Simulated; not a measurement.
# Relaxation around a Sn vacancy in BaSnF₆

A Sn vacancy in BaSnF₆, a crystal with space group R3̄: charge state −2, in a supercell of 63 atoms. The atoms were relaxed with PBEsol.

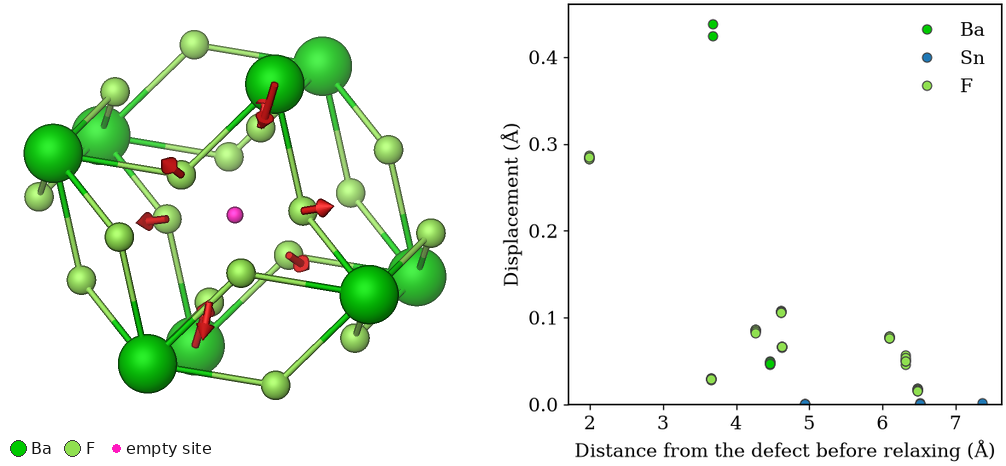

Left: the surroundings of the defect before relaxing, with arrows 3 times as long as the displacements. Right: how far each atom moves.

The nearest neighbours of the empty site are six F. Their distance from it grows from 1.98 to 2.27 Å on average. The largest displacement is 0.44 Å; beyond 4.9 Å, half the shortest distance between a defect and its periodic image, no atom moves by more than 0.08 Å.

Cost of the run (relaxation of atoms, PBEsol, Ba8Sn7F48, 63 atoms, charge -2, k-mesh 1×1×1, cutoff 420 eV): 5 min of wall time on 4 threads of Arm Neoverse V2, shared host.
